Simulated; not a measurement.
# NbSn2Sb3: what a guessed cell relaxes into, part 3 of 3

Aim: relax a trial structure of NbSn2Sb3 and see where it ends.

DFT PBE, scalar-relativistic, plane waves, PAW. The steps go on from the part before.

## (4) Another rough relaxation

The end of the coarse run is made exact in the group found at a tolerance of 0.06 Å and reduced to its primitive cell.

File input.yaml:

```yaml
crystal:
  lattice:
    - [5.7443143104, 0.0, 0.0]
    - [-2.8721571552, 4.9747221201, 0.0]
    - [0.0, 0.0, 6.0770766605]
  atoms:
    - { symbol: Nb, position: [0.0, 0.0, 0.0] }
    - { symbol: Sn, position: [0.6666666667, 0.3333333333, 0.0] }
    - { symbol: Sn, position: [0.3333333333, 0.6666666667, 0.0] }
    - { symbol: Sb, position: [0.5, 0.5, 0.5] }
    - { symbol: Sb, position: [0.5, 0.0, 0.5] }
    - { symbol: Sb, position: [0.0, 0.5, 0.5] }
basis:
  ecutwfc: 420
kpoints:
  mp_grid: { grid: [6, 6, 4] }
hamiltonian:
  xc: pbe
scf:
  occupations: { method: gaussian, width: 0.1 }
  lower_state_search: "off"
output:
  forces: true
  stress: true
  eigenvalues: true
relax:
  adjacent_minimum: "off"
  f_tol: 0.04
  max_steps: 70
  cell: { stress_tol: 0.4 }
```

The run is started by

```
$ dft run input.yaml --threads 1 --pin off --max-ram 2048MiB --backend cpu --events-out ev --progress --plain --runs-dir out
```

Log, shortened:

```text
[...]
relax step   5: F+E_penalty+E_count = -36049.18253234 eV  Δ(F+E_penalty+E_count) = +3.215e-4 eV  max|allowed force component| = 7.401e-17 eV/Å  Δτ_max = 0.0000 Å  P = -0.020 GPa  Ω = 171.166 Å³  stress off target by 3.38e-2 GPa  SCF on the basis re-selected at this cell (its energy is not [...]
SCF converged after 6 iterations
Free energy (F): -36049.182532 eV
[...]
E sigma→0 (E₀):  -36049.166970 eV
[...]
  atoms:
    - { symbol: Nb, position: [3.0828933305359994e-35, 6.398617122290208e-35, 0.0] }
    - { symbol: Sn, position: [0.6666666666666666, 0.3333333333333332, 0.0] }
    - { symbol: Sn, position: [0.3333333333333332, 0.6666666666666665, 0.0] }
    - { symbol: Sb, position: [0.4999999999999999, 0.49999999999999983, 0.49999999999999994] }
    - { symbol: Sb, position: [0.49999999999999994, 1.769029439691999e-34, 0.49999999999999994] }
    - { symbol: Sb, position: [-5.551115123125783e-17, 0.49999999999999983, 0.49999999999999994] }
```

Run time: 44 s. Hardware: 1 thread of Intel Xeon Platinum 8488C (Sapphire Rapids), shared host; peak memory 0.59 GiB.

## (5) Spin check on a coarse mesh

File input.yaml:

```yaml
crystal:
  lattice:
    - [5.9190529473, 0.0, 0.0]
    - [-2.9595264736, 5.1260502187, 0.0]
    - [0.0, 0.0, 5.6413490498]
  atoms:
    - { symbol: Nb, position: [0.0, 0.0, 0.0], spin: 1.0 }
    - { symbol: Sn, position: [0.6666666667, 0.3333333333, 0.0] }
    - { symbol: Sn, position: [0.3333333333, 0.6666666667, 0.0] }
    - { symbol: Sb, position: [0.5, 0.5, 0.5] }
    - { symbol: Sb, position: [0.5, 0.0, 0.5] }
    - { symbol: Sb, position: [0.0, 0.5, 0.5] }
basis:
  ecutwfc: 420
kpoints:
  mp_grid: { grid: [3, 3, 4] }
hamiltonian:
  xc: pbe
scf:
  occupations: { method: gaussian, width: 0.1 }
  lower_state_search: "off"
output:
  forces: true
  stress: true
  eigenvalues: true
  populations: true
magnetization:
  spin_polarized: true
```

The run is started by

```
$ dft run input.yaml --threads 1 --pin off --max-ram 2048MiB --backend cpu --events-out ev --progress --plain --runs-dir out
```

Log, shortened:

```text
[...]
SCF converged after 18 iterations
Magnetization: 3.7731 μB (44.8866 up, 41.1134 down)
Absolute magnetization: 3.9278 μB (∫|ρ↑−ρ↓|, with the PAW one-centre terms)
Spin contamination: 0.1516 ħ² per cell (⟨S²⟩ above its minimum at these occupations)
[...]
       -0.000000       0.000000       5.183278
  P = ⅓ Tr σ = 1.5724 GPa (15.724 kbar)
--- Band table (eV; the first three rows and the last of 18) ---
[...]
--- Löwdin populations: 6 sites ---
  site symbol       q [e]    m [muB]
     0     Nb     12.7710     3.4721
     1     Sn     14.1285     0.1028
     2     Sn     14.1285     0.1028
     3     Sb     14.8786     0.0069
     4     Sb     14.8786     0.0069
     5     Sb     14.8786     0.0069
  spilling = 0.003908 (of n_electrons = 86.000000)
```

It took 12 s on 1 thread of Intel Xeon Platinum 8488C (Sapphire Rapids), shared host; peak memory 0.6 GiB.

Site by site:

```
atom  moment in the atom's sphere (μB)  Löwdin electrons
 Nb1                              2.75             12.77
 Sn2                              0.05             14.13
 Sn3                              0.05             14.13
 Sb4                              0.01             14.88
 Sb5                              0.01             14.88
 Sb6                              0.01             14.88
```

The Löwdin counts miss 0.34 of the 86 electrons, which the atomic orbitals do not span, so they are no charges.

The same cell is solved with trial moments on Nb. The largest site moment that stays is 2.75 μB and the cell's total 3.77 μB. The workflow keeps spin only above 0.25 μB on a site, so spin is kept from here on.

## (6) Full relaxation

The end of the coarse run is made exact in the group found at a tolerance of 0.06 Å and reduced to its primitive cell.

input.yaml: that of step 5 with these lines changed.

```diff
@@ -6,3 +6,3 @@
   atoms:
-    - { symbol: Nb, position: [0.0, 0.0, 0.0], spin: 1.0 }
+    - { symbol: Nb, position: [0.0, 0.0, 0.0], spin: 3.03 }
     - { symbol: Sn, position: [0.6666666667, 0.3333333333, 0.0] }
@@ -15,3 +15,3 @@
 kpoints:
-  mp_grid: { grid: [3, 3, 4] }
+  mp_grid: { grid: [6, 6, 8] }
 hamiltonian:
@@ -20,3 +20,2 @@
   occupations: { method: gaussian, width: 0.1 }
-  lower_state_search: "off"
 output:
@@ -26,3 +25,12 @@
   populations: true
+  write_density: true
+  write_potential: true
+  elf: true
+  volumetric_format: npy
 magnetization:
   spin_polarized: true
+relax:
+  adjacent_minimum: "off"
+  f_tol: 0.01
+  max_steps: 80
+  cell: { stress_tol: 0.05 }
```

The run is started by

```
$ dft run input.yaml --threads 1 --pin off --max-ram 2048MiB --backend cpu --events-out ev --progress --plain --runs-dir out
```

Log:

```text
Warning: RAYON_NUM_THREADS=1 ignored (pool sized by the plan → 1); use --threads N
[... 10 set-up lines as earlier in the session ...]
Crystal: 6 atoms, lattice volume = 171.166 Å³
Basis set: ecut = 420 eV, 3331 PW (Γ), exchange–correlation on 80×80×80 points (8 copies of the dense FFT grid, shifted against one another)
Bands: 54, of which v1, the nominal top of the filled ones, is band 43 counted from 1 (42 counted from 0)
[... 1 set-up line as earlier in the session ...]
Space group: P6/mmm (ITA 191), of the structure as read, at distance tolerance 5.6e-5 Å
Magnetic group: BNS 191.233 (UNI 1463), of the structure as read, at distance tolerance 5.6e-5 Å
k-points: 35 of 288
[... 7 set-up lines as earlier in the session ...]
Initial density: superposition of atomic densities (chi_scale 0.1, normalization cell)
Starting moments: Σ|m| = 3.03 μB on 1 of 6 sites
[... 2 set-up lines as earlier in the session ...]
iter 1 solved again at ethr=2.79e-3 eV; its pass at ethr=3.10e-3 eV (dr2=2.40e0 eV) is discarded
SCF iter   1: F=—  HF=-36049.410352 eV  |F-HF|=—  |Δ(HF+E_count)|=         —  Δρ=1.59e-2 (↑1.59e-2 ↓7.86e-3)  dr2=2.41e0  dr2_m=4.47e-2  M=2.530 μB ∫|m|=2.993 μB  β_m=0.30  ethr=2.79e-3  ⟨swp⟩=1.0  Hψ=19296  notcnv=0
Mixer restart at iter 1: flushing history
preconditioner: auto → Kerker (q_TF=auto, 2.433 Å⁻¹)  [metal: Δε(μ)=0.002 eV  Ē_g=6.826 eV  σ=0.100 eV  W_gap=0.01  n_scr=40 (ndim 8)  ℏωp=15.0 eV  f_vac=0.006  D(μ)=6.58/eV (n_scr^D=58)]
spin=Collinear: Kerker preconditioning applied to the charge; magnetization (m = ρ↑ − ρ↓) channel mixes plain (no charge-response kernel on spin).
SCF iter   2: F=—  HF=-36049.505106 eV  |F-HF|=—  |Δ(HF+E_count)|=   9.48e-2  Δρ=1.16e-2 (↑1.16e-2 ↓6.66e-3)  dr2=1.47e0  dr2_m=2.02e-2  M=2.481 μB ∫|m|=2.992 μB  β_m=0.65  ethr=2.79e-3  ⟨swp⟩=2.0  Hψ=4498  notcnv=0  defer=1
SCF iter   3: F=—  HF=-36049.311316 eV  |F-HF|=—  |Δ(HF+E_count)|=   1.94e-1  Δρ=4.79e-3 (↑4.79e-3 ↓2.78e-3)  dr2=1.32e-1  dr2_m=7.33e-3  M=2.323 μB ∫|m|=3.010 μB  β_m=0.82  ethr=1.71e-3  ⟨swp⟩=3.0  Hψ=8657  notcnv=0  defer=97
SCF iter   4: F=—  HF=-36049.425702 eV  |F-HF|=—  |Δ(HF+E_count)|=         —  Δρ=2.10e-3 (↑2.10e-3 ↓1.14e-3)  dr2=1.51e-2  dr2_m=2.77e-3  M=2.426 μB ∫|m|=3.136 μB  β_m=0.82  ethr=1.54e-4  ⟨swp⟩=2.1  Hψ=7807  notcnv=0  defer=192
Mixer restart at iter 4: flushing history
SCF iter   5: F=—  HF=-36049.431635 eV  |F-HF|=—  |Δ(HF+E_count)|=   5.93e-3  Δρ=1.23e-3 (↑1.23e-3 ↓5.08e-4)  dr2=6.06e-3  dr2_m=7.88e-4  M=2.462 μB ∫|m|=3.193 μB  β_m=0.91  ethr=1.75e-5  ⟨swp⟩=2.0  Hψ=5752  notcnv=0  defer=201
SCF iter   6: F=—  HF=-36049.431834 eV  |F-HF|=—  |Δ(HF+E_count)|=   1.99e-4  Δρ=6.07e-4 (↑6.07e-4 ↓2.09e-4)  dr2=2.04e-3  dr2_m=1.28e-4  M=2.471 μB ∫|m|=3.218 μB  β_m=0.83  ethr=7.05e-6  ⟨swp⟩=2.0  Hψ=6994  notcnv=0  defer=206
SCF iter   7: F=—  HF=-36049.432387 eV  |F-HF|=—  |Δ(HF+E_count)|=   5.53e-4  Δρ=3.33e-4 (↑3.33e-4 ↓1.11e-4)  dr2=7.87e-4  dr2_m=3.59e-5  M=2.467 μB ∫|m|=3.214 μB  β_m=0.92  ethr=2.37e-6  ⟨swp⟩=1.9  Hψ=4153  notcnv=0  defer=204
SCF iter   8: F=—  HF=-36049.432457 eV  |F-HF|=—  |Δ(HF+E_count)|=   6.96e-5  Δρ=1.07e-4 (↑1.07e-4 ↓7.11e-5)  dr2=7.56e-5  dr2_m=3.40e-6  M=2.469 μB ∫|m|=3.217 μB  β_m=0.91  ethr=9.16e-7  ⟨swp⟩=1.9  Hψ=5504  notcnv=0  defer=204
SCF iter   9: F=—  HF=-36049.432471 eV  |F-HF|=—  |Δ(HF+E_count)|=   1.45e-5  Δρ=3.17e-5 (↑3.17e-5 ↓2.62e-5)  dr2=1.22e-5  dr2_m=2.28e-7  M=2.471 μB ∫|m|=3.221 μB  β_m=0.95  ethr=8.79e-8  ⟨swp⟩=2.0  Hψ=6659  notcnv=0  defer=204
SCF iter  10: F=—  HF=-36049.432478 eV  |F-HF|=—  |Δ(HF+E_count)|=   6.94e-6  Δρ=1.27e-5 (↑1.27e-5 ↓9.32e-6)  dr2=2.05e-6  dr2_m=3.34e-8  M=2.472 μB ∫|m|=3.221 μB  β_m=0.98  ethr=1.41e-8  ⟨swp⟩=2.0  Hψ=5583  notcnv=0  defer=204
SCF iter  11: F=—  HF=-36049.432479 eV  |F-HF|=—  |Δ(HF+E_count)|=   6.65e-7  Δρ=5.02e-6 (↑5.02e-6 ↓4.25e-6)  dr2=3.43e-7  dr2_m=2.77e-9  M=2.472 μB ∫|m|=3.221 μB  β_m=0.90  ethr=2.39e-9  ⟨swp⟩=2.0  Hψ=5755  notcnv=0  defer=204
SCF iter  12: F=—  HF=-36049.432479 eV  |F-HF|=—  |Δ(HF+E_count)|=   2.71e-8  Δρ=2.30e-6 (↑2.30e-6 ↓1.69e-6)  dr2=5.38e-8  dr2_m=1.01e-9  M=2.473 μB ∫|m|=3.222 μB  β_m=0.95  ethr=3.98e-10  ⟨swp⟩=3.0  Hψ=6792  notcnv=0  defer=204
SCF iter  13: F=-36049.432479 eV  HF=-36049.432479 eV  |F-HF|=1.24e-8  |Δ(HF+E_count)|=   2.21e-8  Δρ=1.02e-6 (↑1.02e-6 ↓7.18e-7)  dr2=1.64e-8  dr2_m=1.84e-10  M=2.473 μB ∫|m|=3.222 μB  ethr=6.26e-11  ⟨swp⟩=11.9  Hψ=24246  notcnv=0
SCF 1 converged in 13 iterations: F = -36049.432479 eV  dr2 = 1.64e-8
relax step   1: F+E_penalty+E_count = -36049.43247894 eV  Δ(F+E_penalty+E_count) = +0.000e0 eV  max|allowed force component| = 1.850e-16 eV/Å  Δτ_max = 0.0000 Å  P = +1.613 GPa  Ω = 171.166 Å³  (13 SCF iters, dr2 threshold 1.00e-7 eV, accepted)
[... 19 lines left out ...]
relax step   2: F+E_penalty+E_count = -36049.46212481 eV  Δ(F+E_penalty+E_count) = -2.965e-2 eV  max|allowed force component| = 1.411e-16 eV/Å  Δτ_max = 0.0000 Å  P = -0.383 GPa  Ω = 178.325 Å³  energy of the carried Pulay correction = -1.433e-3 eV  (10 SCF iters, dr2 threshold 6.00e-7 eV, accepted)
[... 15 lines left out ...]
relax step   3: F+E_penalty+E_count = -36049.46421830 eV  Δ(F+E_penalty+E_count) = -2.093e-3 eV  max|allowed force component| = 2.005e-16 eV/Å  Δτ_max = 0.0000 Å  P = -0.019 GPa  Ω = 176.907 Å³  energy of the carried Pulay correction = -1.152e-3 eV  (9 SCF iters, dr2 threshold 4.26e-7 eV, accepted)
[... 14 lines left out ...]
relax step   4: F+E_penalty+E_count = -36049.46531381 eV  Δ(F+E_penalty+E_count) = -1.096e-3 eV  max|allowed force component| = 1.634e-16 eV/Å  Δτ_max = 0.0000 Å  P = -0.023 GPa  Ω = 176.907 Å³  stress off target by 3.84e-2 GPa  SCF on the basis re-selected at this cell (its energy is not comparable with the rows above)  (8 SCF iters)
basis re-selected at this cell: Δ(F+E_penalty+E_count) = -1.096e-3 eV, ΔP = -0.004 GPa vs the last step (what re-selecting the basis moved, of the pressure what is left beyond the Pulay correction that the steps carried, after the strain that the cell walked since its last selection, with what the two solves' SCF thresholds leave and, on support functions, any second-order correction that the steps lacked; it is no measure of the basis error at this ecutwfc). The dense FFT grid was sized anew with the basis: this SCF ran on 45×45×40 points, the steps before it on 40×40×40, so part of this shift can come from that change (see relax.cell in the input reference). This SCF's stress stands 3.84e-2 GPa from its target on what of the cell is left free (relax.cell.stress_tol is 5.00e-2 GPa) and its largest allowed force component is 1.63e-16 eV/Å (relax.f_tol is 1.00e-2 eV/Å): within both
SCF converged after 8 iterations
Magnetization: 2.7861 μB (44.3930 up, 41.6070 down)
Absolute magnetization: 3.4748 μB (∫|ρ↑−ρ↓|, with the PAW one-centre terms)
Spin contamination: 0.3575 ħ² per cell (⟨S²⟩ above its minimum at these occupations)
Per-site moments (μB) at R_I (Å): [(2.475873304429278, 1.431121009037153), (0.009342170042690383, 1.368705307948011), (0.009342170042690343, 1.368705307948011), (-0.06407662503091206, 1.2393871497157936), (-0.06407662503091231, 1.2393871497157936), (-0.06407662503091201, 1.2393871497157936)]
Free energy (F): -36049.465314 eV
Harris-Foulkes:  -36049.465314 eV  (|F-HF|=0.00e0)
Internal energy: -36049.423067 eV  (E = F + TS)
E sigma→0 (E₀):  -36049.444190 eV
Entropy (-TS):   -0.042247 eV (-7.041 meV/atom)
Fermi energy:    10.125907 eV
--- Per-component energies (eV) ---
  E_band       = -855.044415
  E_kinetic    = 1380.832808
  E_local      = -7803.560090  (includes V_loc(G=0)·N_el)
  E_nonlocal   = 1144.494656
  E_hartree    = 3703.100892
  E_xc         = -1352.561015
  E_vxc        = -688.772852  (∫ρ·V_xc dr)
  E_paw        = -25068.526683  (= ΣΔE_a)
  E_vpaw       = -2294.240713  (= ΣTr[D̂ρ^β])
  E_aug_tail   = 0.000002  (compensation charges beyond the density's cutoff)
  E_ewald      = -8053.203636
  E_smearing   = -0.042247  (= −TS)
  E_closure    = 0.000000  (closes the sum)
  Σ components = -36049.465314   (vs F -36049.465314, Δ=0.00e0)
--- Forces (eV/Å), atoms counted from 1 ---
  atom   1  Nb     0.00000000     0.00000000     0.00000000
  atom   2  Sn    -0.00000000    -0.00000000     0.00000000
  atom   3  Sn     0.00000000     0.00000000     0.00000000
  atom   4  Sb     0.00000000     0.00000000     0.00000000
  atom   5  Sb     0.00000000     0.00000000     0.00000000
  atom   6  Sb     0.00000000     0.00000000     0.00000000
  max |Σ_I F_I| component: 3.70e-17 eV/Å
--- Stress (GPa, compression-positive) ---
       -0.015664      -0.000000      -0.000000
       -0.000000      -0.015664       0.000000
       -0.000000       0.000000      -0.038350
  P = ⅓ Tr σ = -0.0232 GPa (-0.232 kbar)
--- Band table (eV; the first three rows and the last of 70) ---
  k-point 0 ↑: bands = ["-45.8095", "-21.9822", "-21.9386", "-21.9386", "-19.2110", "-19.1680", "-19.1680", "-19.1181", "-19.0542", "-19.0542", "-19.0486", "-19.0061", "-19.0061", "-19.0030", "-19.0030", "-18.9931", "-18.9730", "-18.9730", "-18.9118", "-11.3727", "-11.3355", "-11.3355", "-11.3273", "-11.3083", "-11.3083", "-11.2920", "-11.2920", "-11.2563", "-11.2563", "-2.1393", "2.3634", "2.3634", "2.8701", "3.0154", "5.0368", "6.5663", "6.5663", "6.6838", "8.0923", "8.0923", "9.1773", "9.4169", "9.4169", "9.7877", "9.7877", "9.9886", "10.7897", "11.3741", "11.3741", "11.8087", "11.8087", "14.5056", "14.6475", "15.2212"]
[... 3 lines left out ...]
--- Relaxed structure (3 steps of the walk, 3 accepted, 1 SCFs on fresh bases) ---
  F+E_penalty+E_count = -36049.46531381 eV   max|allowed force component| = 1.634e-16 eV/Å   (the final SCF, on the basis selected at the relaxed cell)
  cell:  # Å, volume = 176.9066 Å³
    - [6.009149816803848, -2.9306831438914744e-11, -2.737529215000013e-34]
    - [-3.0045749083765436, 5.204076396513392, 4.332226912210483e-34]
    - [-2.6090927000071767e-34, 3.2613658750089704e-34, 5.657015037711807]
  atoms:
    - { symbol: Nb, position: [-8.592785234806047e-35, -1.1480156631551464e-34, 5.147557589468029e-85] }
    - { symbol: Sn, position: [0.6666666666666667, 0.33333333333333337, 4.0091470651382935e-51] }
    - { symbol: Sn, position: [0.33333333333333337, 0.6666666666666669, 0.0] }
    - { symbol: Sb, position: [0.5000000000000001, 0.5000000000000001, 0.5] }
    - { symbol: Sb, position: [0.5, -8.077935982810394e-28, 0.5] }
    - { symbol: Sb, position: [6.041971462731493e-36, 0.5000000000000001, 0.5] }
--- Löwdin populations: 6 sites ---
  site symbol       q [e]    m [muB]
     0     Nb     12.7019     3.0530
     1     Sn     14.1024     0.0273
     2     Sn     14.1024     0.0273
     3     Sb     14.9219    -0.1196
     4     Sb     14.9219    -0.1196
     5     Sb     14.9219    -0.1196
  spilling = 0.003808 (of n_electrons = 86.000000)
```

Wall time 2.4 min (1 thread of Intel Xeon Platinum 8488C (Sapphire Rapids), shared host); peak memory 0.88 GiB.

Relaxation path:

```
step  energy from step 1 (eV/cell)  largest force component (eV/Å)  pressure (GPa)  volume (Å³)
   1                        0.0000                          0.0000            1.61       171.17
   2                       -0.0296                          0.0000           -0.38       178.32
   3                       -0.0317                          0.0000           -0.02       176.91
   4                       -0.0328                          0.0000           -0.02       176.91
```

Step 1 is the start. Step 4 repeats the geometry before it on a plane-wave basis chosen anew for that cell, so its energy need not be comparable with the rows above.

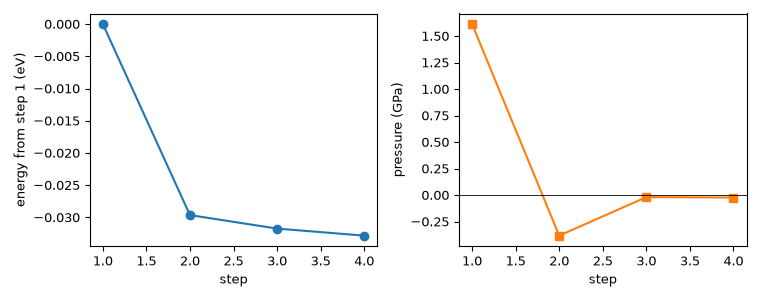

Energy and pressure along the relaxation.

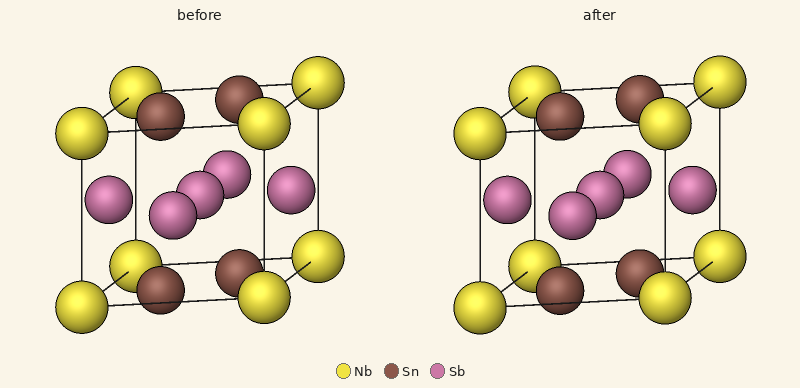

Before and after, at one scale.

|  | before | after | change |
| --- | --- | --- | --- |
| a (Å) | 5.919 | 6.009 | +1.5 % |
| b (Å) | 5.919 | 6.009 | +1.5 % |
| c (Å) | 5.641 | 5.657 | +0.3 % |
| volume (Å³/atom) | 28.53 | 29.48 | +3.4 % |
| shortest distance (Å) | 2.960 | 3.005 | +1.5 % |
| space group (0.01 Å) | P6/mmm | P6/mmm | same |

The run keeps the 24 symmetry operations of the start, so it could not have lowered the symmetry.

Site by site:

```
atom  moment in the atom's sphere (μB)  Löwdin electrons
 Nb1                              2.48             12.70
 Sn2                              0.01             14.10
 Sn3                              0.01             14.10
 Sb4                             -0.06             14.92
 Sb5                             -0.06             14.92
 Sb6                             -0.06             14.92
```

The Löwdin counts miss 0.33 of the 86 electrons, which the atomic orbitals do not span, so they are no charges.

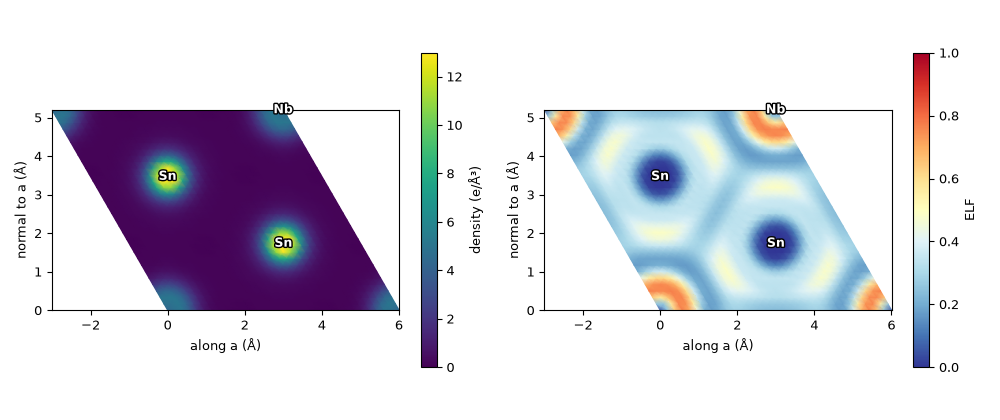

Density (left) and ELF (right) in a lattice plane of the grid's cell (edges 6.01 and 6.01 Å, at 0.000 of the third edge), which holds Nb and Sn. Only atoms in the plane are labelled; the density scale stops at 12.98 e/Å³. Both are smooth fields of the valence electrons: close to the nuclei they are not physical.

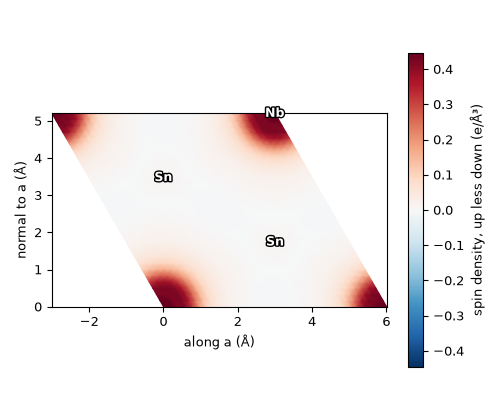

Spin density in a lattice plane of the grid's cell (edges 6.01 and 6.01 Å, at 0.000 of the third edge), which holds Nb and Sn.

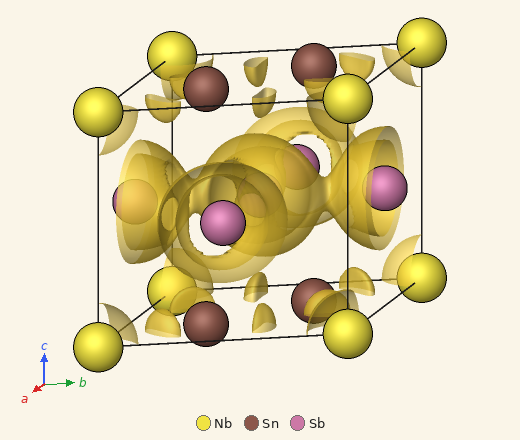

Surface of ELF = 0.43, drawn in one cell.

Maxima of ELF outside the ion cores: 0.51 beside Sb, off the lines to its neighbours, 1.4 Å from Sb; 0.49 beside Sn, off the lines to its neighbours, 1.5 Å from Sn.

## (7) What came out

The summary covers parts 1 to 3. Changes of volume or cell count from the first structure of part 1.

| quantity | value |
| --- | --- |
| symmetry at the end (tolerance 0.05 Å) | space group P6/mmm (No. 191) |
| conventional cell | a = 6.009 Å, b = 6.009 Å, c = 5.657 Å, α = 90.00°, β = 90.00°, γ = 120.00° |
| volume | 29.48 Å³/atom |
| energy over the elements, grey Sn | +0.79 eV/atom |
| gap on the mesh | none (metal) |
| total moment | 2.79 μB/cell |

The space group P6/mmm (No. 191) is kept, and the volume per atom grows by 13.9 % from the first guess. With a positive formation energy it can't be a ground state. No finished test with a distortion of lower symmetry is shown, so the end may be a saddle point. The runs treat Sb without spin-orbit coupling. Other magnetic orders were not searched.
